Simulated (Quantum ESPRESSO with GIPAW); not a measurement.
# Reading a 13C spectrum of KSrCO3F

A crystal of composition KSrCO3F (one database entry, not always the ambient form) has the 13C spectrum and parameters below, calculated by GIPAW (PBEsol; shifts against TMS, scatter of the reference line 0.8 ppm; spans on the shift scale).

Simulated spectrum, 13C MAS at 12.5 kHz, 9.4 T (100.7 MHz), lines broadened by 0.8 ppm; rigid lattice, with dipolar and J couplings left out: a single narrow line at 175.4 ppm.

| line | δ_iso (ppm) | relative area | span (ppm) | skew |
| --- | --- | --- | --- | --- |
| A | 175.4 | 1 | 73.4 | 1.00 |

Q: What surrounds each C site, and how symmetric is it?

A: skew ±1 point to an axis of order three or more.  The structure behind these values (space group P-6m2; other structures could give like values):

| line | surroundings | neighbours | bonds (Å) | site symmetry |
| --- | --- | --- | --- | --- |
| A | CO3 | 3 | 1.297 | -6m2 |

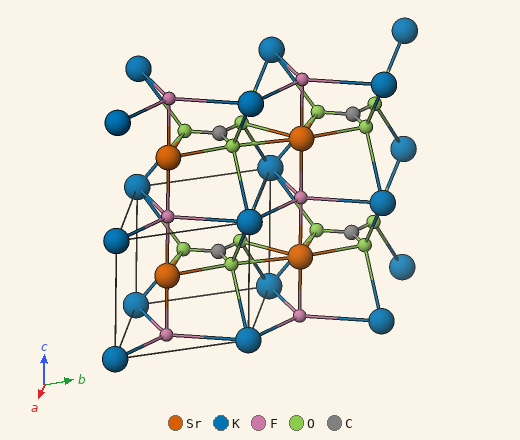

The structure (strontium orange, potassium blue, fluorine pink, oxygen green, carbon grey). 1×2×2 cells are drawn. Some periodic images of atoms are drawn too.

Wall times in the study that this comes from, which may hold more runs than are used here (PBEsol, KSrCO3F, 7 atoms, k-mesh 4×4×4, cutoff 55 Ry), all on 4 MPI ranks of Arm Neoverse V1, shared host:

| program | run | wall time |
| --- | --- | --- |
| Quantum ESPRESSO's pw.x | SCF | 37 s |
| Quantum ESPRESSO's gipaw.x | NMR shieldings | 3.7 min |

Each time is that of one step. Some steps read the files of earlier runs, which need not all be listed here.

[Hosts, paths, dates, database ids (printed as entryN), source tags and the programs' standing remarks are cut or masked in the printed files.]

[This study's Quantum ESPRESSO runs used a patched development version (8.0dev).]
